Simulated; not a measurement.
# Formation energy of V_Cl(2) in Li₂CdCl₄

A Cl vacancy (V_Cl(2)) in Li₂CdCl₄ (Imma), in a supercell of 56 atoms. The total energies were computed with PBEsol. The number in brackets tells inequivalent sites apart, in the order of the run's input. Formation energies are given with chemical potentials of the pure elements. For Cl this is the Cl-rich limit, where the defect costs the most; other conditions shift all charge states alike. The solid line is the lowest formation energy, dotted lines continue each charge state, and the slope is the charge.

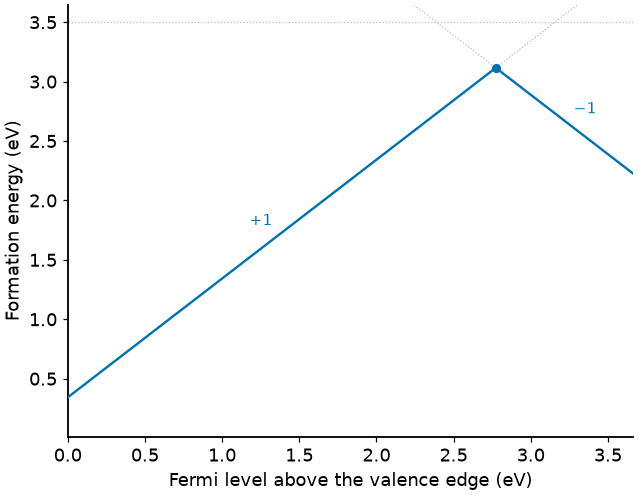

As the Fermi level rises through the gap, the lowest state goes +1 → −1. The transition level is ε(+1/−1) = 2.77 eV above the valence edge. 0 is never the lowest state: the defect goes from +1 straight to −1, which is called negative-U behaviour.

| charge state | formation energy at the valence edge (eV) | at the conduction edge (eV) |
| --- | --- | --- |
| +1 | 0.34 | 4.01 |
| 0 | 3.50 | 3.50 |
| −1 | 5.89 | 2.22 |

Charge states from +1 to −1 were run. Charged states carry corrections for the periodic images and the potential's zero, of up to 0.41 eV. The gap of 3.66 eV is that of PBEsol, which is as a rule too small; with a hybrid functional levels can move by an eV or more too. The host's structure is taken as given; whether Li₂CdCl₄ has it at room conditions isn't tested.

Wall times in the study that this comes from, which may hold more runs than are used here, all on 4 threads of Arm Neoverse V1, shared host:

| run | level | formula | atoms | charge | k-mesh | cutoff | runs | wall time |
| --- | --- | --- | --- | --- | --- | --- | --- | --- |
| relaxation of atoms | PBEsol | Li16Cd8Cl31 | 55 | -1 | 1×1×1 | 420 eV | 1 | 2.4 min |
| relaxation of atoms | PBEsol, spin-polarised | Li16Cd8Cl31 | 55 | 0 | 1×1×1 | 420 eV | 1 | 4.6 min |
| relaxation of atoms | PBEsol | Li16Cd8Cl31 | 55 | +1 | 1×1×1 | 420 eV | 1 | 2.3 min |
| relaxation of atoms | PBEsol | Li2CdCl4 | 56 | 0 | 1×1×1 | 420 eV | 1 | 25 s |
| SCF and bands | PBEsol | Li2CdCl4 | 14 | 0 | 5×5×5 | 420 eV | 2 | 25 to 26 s each |
| SCF, from a saved state | PBEsol | Li16Cd8Cl31 | 55 | -1 | 2×2×2 | 420 eV | 1 | 1.8 min |
| SCF, from a saved state | PBEsol, spin-polarised | Li16Cd8Cl31 | 55 | 0 | 2×2×2 | 420 eV | 2 | 3.7 to 3.9 min each |
| SCF and fields at the nuclei, from a saved state | PBEsol, spin-polarised | Li16Cd8Cl31 | 55 | 0 | 2×2×2 | 420 eV | 1 | 3.8 min |
| SCF, from a saved state | PBEsol | Li16Cd8Cl31 | 55 | +1 | 2×2×2 | 420 eV | 1 | 95 s |
| SCF | PBEsol | Li2CdCl4 | 56 | 0 | 2×2×2 | 420 eV | 1 | 75 s |
| place-levels (post-processing) | PBEsol | Li16Cd8Cl31 | 55 | 0 | – | – | 1 | 0.38 s |

Each time is that of one step. Some steps read the files of earlier runs, which need not all be listed here.
